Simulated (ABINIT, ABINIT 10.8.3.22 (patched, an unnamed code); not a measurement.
# Diamond (Fd-3m, 2 atoms a cell): G0W0 with ABINIT, start to end

Aim: the G0W0 gap of Diamond (Fd-3m, 2 atoms a cell) on LDA, step by step.

Calculated with ABINIT 10.8.3.22 (patched build); LDA and many-body steps on it, plane waves.

**What was measured.**

- Gap 5.47 eV: experimental band gap used as input; bulk crystal (quoted in “Enhanced Electron Emission Performance and Air‐Surface Stability in ScO‐Terminated Diamond for Thermionic Energy Converters”, 2024, pmc:11600692).

- Gap 5.5 eV: band gap, experimental literature value; bulk crystal (quoted in “Fermi level pinning by defects can explain the large reported carbon 1s binding energy variations in diamond”, 2019, arxiv:1902.02958).

### Step 1. The starting structure

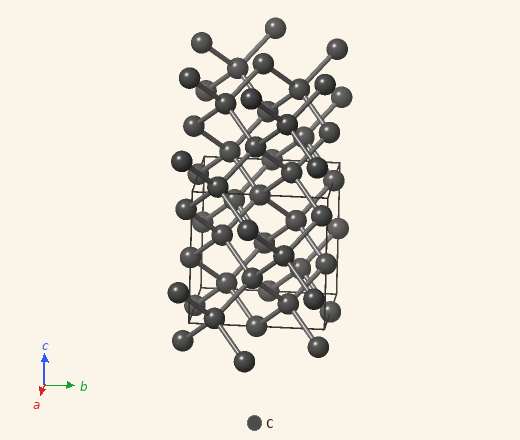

Start, viewed slightly off an axis; carbon dark grey. 2×1×2 cells are drawn. This picture shows the conventional cell, with its axes. Some periodic images of atoms are drawn too.

The cell and positions come from the Crystallography Open Database and are kept as given unless a step says otherwise.

### Step 2. Ground state

This step: ABINIT 10.8.3.22 (patched build); DFT, LDA, plane waves, norm-conserving pseudopotentials.

The ground-state density comes first.

run.abi

```
acell 3*1.0 Angstrom
rprim 
  -0.000000000000 1.783370000000 1.783370000000
  1.783370000000 -0.000000000000 1.783370000000
  1.783370000000 1.783370000000 0.000000000000
ntypat 1
znucl 6
natom 2
typat 1 1
xred 
  -0.000000000000 0.000000000000 0.000000000000
  0.250000000000 0.250000000000 0.250000000000
pp_dirpath "pseudos"
pseudos "C.upf"
ecut 37
ngkpt 10 10 10
nshiftk 1
shiftk 0 0 0
kptopt 1
chksymbreak 0
nband 9
occopt 1
tolvrs 1e-10
nstep 60
prtwf 0
optforces 0
optstress 0
indata_prefix "in"
outdata_prefix "out"
tmpdata_prefix "tmp"
```

Started as:

```
$ abinit run.abi > log
```

Numbers of over 12 decimals in the logs are rounded to 6 here.

What it wrote:

```text
.Version 10.8.3.22 of ABINIT. v10.8.2 released Aug 2026.

 Symmetries : space group Fd -3 m (#227); Bravais cF (face-center cubic)
================================================================================
 Values of the parameters that define the memory need of the present run
     intxc =       0    ionmov =       0      iscf =       7    lmnmax =       4
     lnmax =       4     mgfft =      30  mpssoang =       2    mqgrid =    3001
     natom =       2  nloc_mem =       1    nspden =       1   nspinor =       1
    nsppol =       1      nsym =      48    n1xccc =    2501    ntypat =       1
    occopt =       1   xclevel =       1
-    mband =           9        mffmem =           1         mkmem =          47
       mpw =         845          nfft =       27000          nkpt =          47
================================================================================
  Rough estimation (10% accuracy) of disk space for files :
================================================================================

--------------------------------------------------------------------------------
------------- Echo of variables that govern the present computation ------------
--------------------------------------------------------------------------------
 -outvars: echo values of preprocessed input variables --------
            acell      1.8897261259E+00  1.8897261259E+00  1.8897261259E+00 Bohr

      chksymbreak           0
             ecut      3.70000000E+01 Hartree
-          fftalg         112

              ixc       -1012
              kpt      0.00000000E+00  0.00000000E+00  0.00000000E+00
                       1.00000000E-01  0.00000000E+00  0.00000000E+00
                       2.00000000E-01  0.00000000E+00  0.00000000E+00
                       3.00000000E-01  0.00000000E+00  0.00000000E+00
                       4.00000000E-01  0.00000000E+00  0.00000000E+00
                       5.00000000E-01  0.00000000E+00  0.00000000E+00
                       1.00000000E-01  1.00000000E-01  0.00000000E+00
                       2.00000000E-01  1.00000000E-01  0.00000000E+00
                       3.00000000E-01  1.00000000E-01  0.00000000E+00
   [... 36 further rows ...]
                      -3.00000000E-01  4.00000000E-01  2.00000000E-01
                      -3.00000000E-01  5.00000000E-01  2.00000000E-01
         kptrlatt       10    0    0      0   10    0      0    0   10
          kptrlen      4.76601409E+01
P           mkmem          47
            natom           2
            nband           9
            ngfft          30      30      30
             nkpt          47
            nstep          60
             nsym          48
           ntypat           1
              occ      2.000000  2.000000  2.000000  2.000000  0.000000  0.000000
[...]
optforces           0
        optstress           0
            prtwf           0
            rprim     -0.0000000000E+00  1.7833700000E+00  1.7833700000E+00
[...]
spgroup         227

           tolvrs      1.00000000E-10

             xred      0.0000000000E+00  0.0000000000E+00  0.0000000000E+00
[...]
znucl        6.00000

================================================================================

 chkinp: Checking input parameters for consistency.

================================================================================
== DATASET  1 ==================================================================
-   mpi_nproc: 1, omp_nthreads: -1 (-1 if OMP is not activated)

--- !DatasetInfo
iteration_state: {dtset: 1, }
dimensions: {natom: 2, nkpt: 47, mband: 9, nsppol: 1, nspinor: 1, nspden: 1, mpw: 845, }
cutoff_energies: {ecut:  37.0, pawecutdg:  -1.0, }
electrons: {nelect:   8.00000000E+00, charge:   0.00000000E+00, occopt:   1.00000000E+00, tsmear:   1.00000000E-02, }

 Real(R)+Recip(G) space primitive vectors, cartesian coordinates (Bohr,Bohr^-1):
 R(1)=  0.0000000  3.3700809  3.3700809  G(1)= -0.1483644  0.1483644  0.1483644
 R(2)=  3.3700809  0.0000000  3.3700809  G(2)=  0.1483644 -0.1483644  0.1483644
 R(3)=  3.3700809  3.3700809  0.0000000  G(3)=  0.1483644  0.1483644 -0.1483644
 Unit cell volume ucvol=  7.6551017E+01 bohr^3
 Angles (23,13,12)=  6.00000000E+01  6.00000000E+01  6.00000000E+01 degrees

 getcut: wavevector=  0.0000  0.0000  0.0000  ngfft=  30  30  30
         ecut(hartree)=     37.000   => boxcut(ratio)=   2.30135

 getcut : COMMENT -
  Note that boxcut > 2.2 ; recall that boxcut=Gcut(box)/Gcut(sphere) = 2
  is sufficient for exact treatment of convolution.
  Such a large boxcut is a waste : you could raise ecut
  e.g. ecut=   48.989798 Hartrees makes boxcut=2

--- Pseudopotential description ------------------------------------------------
- C Generated using ONCVPSP code by D. R. Hamann
-  6.00000   4.00000  180309                  znucl, zion, pspdat
12 -1012 1 -1 1234                            pspcod,pspxc,lmax,lloc,mmax
     nproj     2     2
  pspatm : epsatm=    4.35103003
         --- l  ekb(1:nproj) -->
[...]
1   -4.185684   -0.892924
 pspatm: atomic psp has been read  and splines computed

   6.96164805E+01                                ecore*ucvol(ha*bohr**3)
--------------------------------------------------------------------------------

_setup2: Arith. and geom. avg. npw (full set) are     822.485     822.457

================================================================================

--- !BeginCycle
iteration_state: {dtset: 1, }
solver: {iscf: 7, nstep: 60, nline: 4, wfoptalg: 0, }
tolerances: {tolvrs: 1.00E-10, }

     iter   Etot(hartree)      deltaE(h)  residm     vres2
 ETOT  1  -12.045968769782    -1.205E+01 1.523E-01 7.209E+01
 ETOT  2  -12.063805947232    -1.784E-02 6.665E-03 2.061E-01
 ETOT  3  -12.063825716639    -1.977E-05 3.224E-03 6.572E-03
 ETOT  4  -12.063826148751    -4.321E-07 1.602E-03 5.775E-06
 ETOT  5  -12.063826149108    -3.574E-10 1.268E-03 5.807E-09
 ETOT  6  -12.063826149108     1.013E-13 1.212E-03 4.572E-11

 At SCF step    6       vres2   =  4.57E-11 < tolvrs=  1.00E-10 =>converged.

--- !ResultsGS
iteration_state: {dtset: 1, }
comment   : Summary of ground state results
lattice_vectors:
- [ -0.0000000,   3.3700809,   3.3700809, ]
- [  3.3700809,  -0.0000000,   3.3700809, ]
- [  3.3700809,   3.3700809,   0.0000000, ]
lattice_lengths: [   4.76601,    4.76601,    4.76601, ]
lattice_angles: [ 60.000,  60.000,  60.000, ] # degrees, (23, 13, 12)
lattice_volume:   7.6551017E+01
convergence: {deltae:  1.013E-13, res2:  4.572E-11, residm:  1.212E-03, diffor:  0.000E+00, }
etotal    :  -1.20638261E+01
entropy   :   0.00000000E+00
fermie    :   3.68790911E-01
cartesian_stress_tensor: null
pressure_GPa: null
xred      :
- [  0.0000E+00,   0.0000E+00,   0.0000E+00,  C]
- [  2.5000E-01,   2.5000E-01,   2.5000E-01,  C]
cartesian_forces: null
force_length_stats: {min: null, max: null, mean: null, }

 Integrated electronic density in atomic spheres:
 ------------------------------------------------
 Atom  Sphere_radius  Integrated_density
    1        2.00000          4.69161343
    2        2.00000          4.65376417
================================================================================

 ----iterations are completed or convergence reached----

 Mean square residual over all n,k,spin=   61.993E-07; max=  12.116E-04
 reduced coordinates (array xred) for    2 atoms
       0.000000000000      0.000000000000      0.000000000000
       0.250000000000      0.250000000000      0.250000000000
 rms dE/dt=  0.0000E+00; max dE/dt=  0.0000E+00; dE/dt below (all hartree)
    1       0.000000000000      0.000000000000      0.000000000000
    2       0.000000000000      0.000000000000      0.000000000000

 cartesian coordinates (angstrom) at end:
    1      0.000000     0.000000     0.000000
    2      0.891685     0.891685     0.891685
 length scales=  1.889726125908  1.889726125908  1.889726125908 bohr
              =  1.000000000000  1.000000000000  1.000000000000 angstroms
 prteigrs : about to open file out_EIG
 Fermi (or HOMO) energy (hartree) =   0.36879   Average Vxc (hartree)=  -0.50413
 Eigenvalues (hartree) for nkpt=  47  k points:
 kpt#   1, nband=  9, wtk=  0.00100, kpt=  0.0000  0.0000  0.0000 (reduced coord)
  -0.41574    0.36879    0.36879    0.36879    0.57315    0.57315    0.57315    0.86555
   1.06680
 prteigrs : prtvol=0 or 1, do not print more k-points.

--- !EnergyTerms
iteration_state     : {dtset: 1, }
comment             : Components of total free energy in Hartree
kinetic             :  8.52275355347911E+00
hartree             :  9.56771026470832E-01
xc                  : -4.33221440732825E+00
Ewald energy        : -1.27873442426994E+01
psp_core            :  9.09412870299240E-01
local_psp           : -4.68051972096022E+00
non_local_psp       : -6.52685228369419E-01
total_energy        : -1.20638261491081E+01
total_energy_eV     : -3.28273432947746E+02
band_energy         :  3.27132636195772E-01

== END DATASET(S) ==============================================================
================================================================================

 -outvars: echo values of variables after computation  --------
           etotal     -1.2063826149E+01
            nband           9
             nkpt          47
          spgroup         227
 [... the other variables as echoed above ...]

 Calculation completed.
```

Run time: 7.5 s. Hardware: 1 MPI rank of Arm Neoverse V1, shared host; peak memory 0.06 GiB.

Numbers from this step:

| Quantity | Value |
| --- | --- |
| total energy | -328.2734 eV |
| gap | 4.179 eV |
| k of the valence top | 0, 0, 0 |
| k of the conduction bottom | 0.4, 0.4, 0 |
| least direct gap | 5.561 eV |

The gap is indirect, with the least direct gap 1.38 eV higher.

### Step 3. Bands along the symmetry lines

Levels along a band path, at the cheap level, show where the edges lie and whether the meshes to come will hold them.

run.abi

```
acell 3*1.0 Angstrom
rprim 
  -0.000000000000 1.783370000000 1.783370000000
  1.783370000000 -0.000000000000 1.783370000000
  1.783370000000 1.783370000000 0.000000000000
ntypat 1
znucl 6
natom 2
typat 1 1
xred 
  -0.000000000000 0.000000000000 0.000000000000
  0.250000000000 0.250000000000 0.250000000000
pp_dirpath "pseudos"
pseudos "C.upf"
ecut 37
iscf -2
irdden 1
kptopt 0
nkpt 50
kpt 
  0.00000000 0.00000000 0.00000000
  0.06250000 0.00000000 0.06250000
  0.12500000 0.00000000 0.12500000
  0.18750000 0.00000000 0.18750000
  0.25000000 0.00000000 0.25000000
  0.31250000 0.00000000 0.31250000
  0.37500000 0.00000000 0.37500000
  0.43750000 0.00000000 0.43750000
  0.50000000 0.00000000 0.50000000
  0.51562500 0.03125000 0.51562500
  0.53125000 0.06250000 0.53125000
  0.54687500 0.09375000 0.54687500
  0.56250000 0.12500000 0.56250000
  0.57812500 0.15625000 0.57812500
  0.59375000 0.18750000 0.59375000
  0.60937500 0.21875000 0.60937500
  0.62500000 0.25000000 0.62500000
  0.37500000 0.37500000 0.75000000
  0.32812500 0.32812500 0.65625000
  0.28125000 0.28125000 0.56250000
  0.23437500 0.23437500 0.46875000
  0.18750000 0.18750000 0.37500000
  0.14062500 0.14062500 0.28125000
  0.09375000 0.09375000 0.18750000
  0.04687500 0.04687500 0.09375000
  0.00000000 0.00000000 0.00000000
  0.06250000 0.06250000 0.06250000
  0.12500000 0.12500000 0.12500000
  0.18750000 0.18750000 0.18750000
  0.25000000 0.25000000 0.25000000
  0.31250000 0.31250000 0.31250000
  0.37500000 0.37500000 0.37500000
  0.43750000 0.43750000 0.43750000
  0.50000000 0.50000000 0.50000000
  0.50000000 0.46875000 0.53125000
  0.50000000 0.43750000 0.56250000
  0.50000000 0.40625000 0.59375000
  0.50000000 0.37500000 0.62500000
  0.50000000 0.34375000 0.65625000
  0.50000000 0.31250000 0.68750000
  0.50000000 0.28125000 0.71875000
  0.50000000 0.25000000 0.75000000
  0.50000000 0.21875000 0.71875000
  0.50000000 0.18750000 0.68750000
  0.50000000 0.15625000 0.65625000
  0.50000000 0.12500000 0.62500000
  0.50000000 0.09375000 0.59375000
  0.50000000 0.06250000 0.56250000
  0.50000000 0.03125000 0.53125000
  0.50000000 0.00000000 0.50000000
istwfk *1
nband 11
nbdbuf 2
tolwfr 1e-08
nstep 40
prtwf 0
prtvol 0
indata_prefix "in"
outdata_prefix "out"
tmpdata_prefix "tmp"
```

Started as:

```
$ abinit run.abi > log
```

What it wrote:

```text
.Version 10.8.3.22 of ABINIT. v10.8.2 released Aug 2026.

 Symmetries : space group Fd -3 m (#227); Bravais cF (face-center cubic)
[... echo of the input left out ...]
== DATASET  1 ==================================================================
-   mpi_nproc: 1, omp_nthreads: -1 (-1 if OMP is not activated)

--- !DatasetInfo
iteration_state: {dtset: 1, }
dimensions: {natom: 2, nkpt: 50, mband: 11, nsppol: 1, nspinor: 1, nspden: 1, mpw: 869, }
cutoff_energies: {ecut:  37.0, pawecutdg:  -1.0, }
electrons: {nelect:   8.00000000E+00, charge:   0.00000000E+00, occopt:   1.00000000E+00, tsmear:   1.00000000E-02, }

 Real(R)+Recip(G) space primitive vectors, cartesian coordinates (Bohr,Bohr^-1):
 R(1)=  0.0000000  3.3700809  3.3700809  G(1)= -0.1483644  0.1483644  0.1483644
 R(2)=  3.3700809  0.0000000  3.3700809  G(2)=  0.1483644 -0.1483644  0.1483644
 R(3)=  3.3700809  3.3700809  0.0000000  G(3)=  0.1483644  0.1483644 -0.1483644
 Unit cell volume ucvol=  7.6551017E+01 bohr^3
 Angles (23,13,12)=  6.00000000E+01  6.00000000E+01  6.00000000E+01 degrees

 getcut: wavevector=  0.0000  0.0000  0.0000  ngfft=  30  30  30
         ecut(hartree)=     37.000   => boxcut(ratio)=   2.30135

 getcut : COMMENT -
  Note that boxcut > 2.2 ; recall that boxcut=Gcut(box)/Gcut(sphere) = 2
  is sufficient for exact treatment of convolution.
  Such a large boxcut is a waste : you could raise ecut
  e.g. ecut=   48.989798 Hartrees makes boxcut=2

--- Pseudopotential description ------------------------------------------------
- C Generated using ONCVPSP code by D. R. Hamann
-  6.00000   4.00000  180309                  znucl, zion, pspdat
12 -1012 1 -1 1234                            pspcod,pspxc,lmax,lloc,mmax
     nproj     2     2
  pspatm : epsatm=    4.35103003
         --- l  ekb(1:nproj) -->
             0    6.431505    0.400560
             1   -4.185684   -0.892924
 pspatm: atomic psp has been read  and splines computed

--------------------------------------------------------------------------------

================================================================================
 prteigrs : about to open file out_EIG
 Non-SCF case, kpt    1 (  0.00000  0.00000  0.00000), residuals and eigenvalues=
  1.01E-09  2.01E-09  2.78E-09  1.61E-09  3.91E-09  4.62E-09  7.77E-09  5.68E-09
  2.62E-09  8.21E-05  5.47E-04
 -4.1574E-01  3.6879E-01  3.6879E-01  3.6879E-01  5.7315E-01  5.7315E-01
  5.7315E-01  8.6555E-01  1.0668E+00  1.3609E+00  1.3699E+00
 Non-SCF case, kpt    2 (  0.06250  0.00000  0.06250), residuals and eigenvalues=
  7.07E-10  1.03E-09  7.31E-09  2.43E-09  1.46E-09  7.74E-09  2.12E-09  3.46E-09
[...]
-4.1044E-01  3.4838E-01  3.4838E-01  3.5638E-01  5.6912E-01  5.9797E-01
  5.9797E-01  8.6808E-01  1.0758E+00  1.2349E+00  1.3772E+00
 Non-SCF case, kpt    3 (  0.12500  0.00000  0.12500), residuals and eigenvalues=
  6.87E-09  1.20E-09  6.56E-09  4.02E-09  1.91E-09  4.38E-09  4.97E-09  4.40E-09
[...]
-3.9460E-01  3.0522E-01  3.0522E-01  3.2169E-01  5.5851E-01  6.5418E-01
  6.5418E-01  8.6174E-01  1.1003E+00  1.1337E+00  1.3876E+00
[...]
Non-SCF case, kpt   49 (  0.50000  0.03125  0.53125), residuals and eigenvalues=
[...]
-9.4673E-02 -9.4673E-02  1.3364E-01  1.3364E-01  5.4914E-01  5.4914E-01
  9.7696E-01  9.7696E-01  1.2075E+00  1.2075E+00  1.5512E+00
 Non-SCF case, kpt   50 (  0.50000  0.00000  0.50000), residuals and eigenvalues=
[...]
-9.5552E-02 -9.5552E-02  1.3663E-01  1.3663E-01  5.4369E-01  5.4369E-01
  9.7942E-01  9.7942E-01  1.2106E+00  1.2106E+00  1.5571E+00

--- !ResultsGS
iteration_state: {dtset: 1, }
comment   : Summary of ground state results
lattice_vectors:
- [ -0.0000000,   3.3700809,   3.3700809, ]
- [  3.3700809,  -0.0000000,   3.3700809, ]
- [  3.3700809,   3.3700809,   0.0000000, ]
lattice_lengths: [   4.76601,    4.76601,    4.76601, ]
lattice_angles: [ 60.000,  60.000,  60.000, ] # degrees, (23, 13, 12)
lattice_volume:   7.6551017E+01
convergence: {deltae:  0.000E+00, res2:  0.000E+00, residm:  9.912E-09, diffor:  0.000E+00, }
etotal    :  -1.20638261E+01
entropy   :   0.00000000E+00
fermie    :   3.68790911E-01
cartesian_stress_tensor: null
pressure_GPa: null
xred      :
- [  0.0000E+00,   0.0000E+00,   0.0000E+00,  C]
- [  2.5000E-01,   2.5000E-01,   2.5000E-01,  C]
cartesian_forces: null
force_length_stats: {min: null, max: null, mean: null, }

 Integrated electronic density in atomic spheres:
 ------------------------------------------------
 Atom  Sphere_radius  Integrated_density
[...]
================================================================================

 ----iterations are completed or convergence reached----

 Mean square residual over all n,k,spin=   37.366E-10; max=  99.124E-10
 reduced coordinates (array xred) for    2 atoms
[...]
cartesian coordinates (angstrom) at end:
    1      0.000000     0.000000     0.000000
    2      0.891685     0.891685     0.891685
 length scales=  1.889726125908  1.889726125908  1.889726125908 bohr
              =  1.000000000000  1.000000000000  1.000000000000 angstroms
 prteigrs : about to open file out_EIG
 Eigenvalues (hartree) for nkpt=  50  k points:
 kpt#   1, nband= 11, wtk=  1.00000, kpt=  0.0000  0.0000  0.0000 (reduced coord)
[...]
kpt#   2, nband= 11, wtk=  1.00000, kpt=  0.0625  0.0000  0.0625 (reduced coord)
[...]
kpt#   3, nband= 11, wtk=  1.00000, kpt=  0.1250  0.0000  0.1250 (reduced coord)
[...]
kpt#  49, nband= 11, wtk=  1.00000, kpt=  0.5000  0.0313  0.5313 (reduced coord)
  -0.09467   -0.09467    0.13364    0.13364    0.54914    0.54914    0.97696    0.97696
   1.20749    1.20749    1.55122
 kpt#  50, nband= 11, wtk=  1.00000, kpt=  0.5000  0.0000  0.5000 (reduced coord)
  -0.09555   -0.09555    0.13663    0.13663    0.54369    0.54369    0.97942    0.97942
   1.21064    1.21064    1.55712

== END DATASET(S) ==============================================================
================================================================================

 -outvars: echo values of variables after computation  --------
            nband          11
             nkpt          50
          spgroup         227
 [... the other variables as echoed above ...]

 Calculation completed.
```

Elapsed: 5.4 s, on 1 MPI rank; peak memory 0.06 GiB.

This step gave:

| Quantity | Value |
| --- | --- |
| gap | 4.142 eV |
| k of the valence top | 0, 0, 0 |
| k of the conduction bottom | 0.375, 0, 0.375 |
| least direct gap | 5.561 eV |

The gap is 4.142 eV, −0.036 eV from the run before at this level.

The electronic bands at the labelled points (eV, zero at the top of the highest filled band; v1 is the highest filled band, c1 the lowest empty one):

```
    point      v4      v3     v2     v1     c1     c2     c3     c4
        Γ  -21.35    0.00   0.00   0.00   5.56   5.56   5.56  13.52
        X  -12.64  -12.64  -6.32  -6.32   4.76   4.76  16.62  16.62
        U  -12.79  -11.61  -9.38  -5.38   5.67  10.70  14.24  15.52
jump to K  -12.79  -11.61  -9.38  -5.38   5.67  10.70  14.24  15.52
        Γ  -21.35    0.00   0.00   0.00   5.56   5.56   5.56  13.52
        L  -15.51  -13.39  -2.81  -2.81   8.43   8.43   9.04  15.40
        W  -11.80  -11.80  -8.38  -8.38  10.50  10.50  12.35  12.35
        X  -12.64  -12.64  -6.32  -6.32   4.76   4.76  16.62  16.62
```

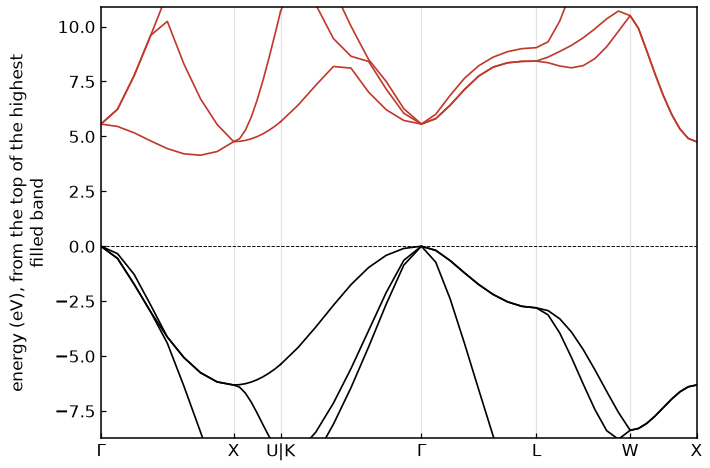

Electronic bands along the path; lines of filled and empty bands in two colours.

[end of part 1 of 2]

[Paths, hosts, dates, memory and timing lines, banners, echoed tables and standing remarks are left out of the program output.]

[Logs are printed without paths, hosts, clocks, repeated set-up lines and the standing remarks that a program may print on its own settings, such as how far it seeks lower states.]

[Runs of the session that timed out or met a known fault of the program may be left out.]

[Hosts, paths, dates, database ids (printed as entryN), source tags and the programs' standing remarks are cut or masked in the printed files.]

[G0W0 gaps are taken among the corrected bands and points alone; a level outside them can change the order at an edge.]

[Where the unnamed code stands beside ABINIT at settings called matched, ABINIT's density can come from a denser mesh and the files from another edition; pairs whose starting gaps differed by over 0.03 eV were left out, so agreement reads better than it is.]
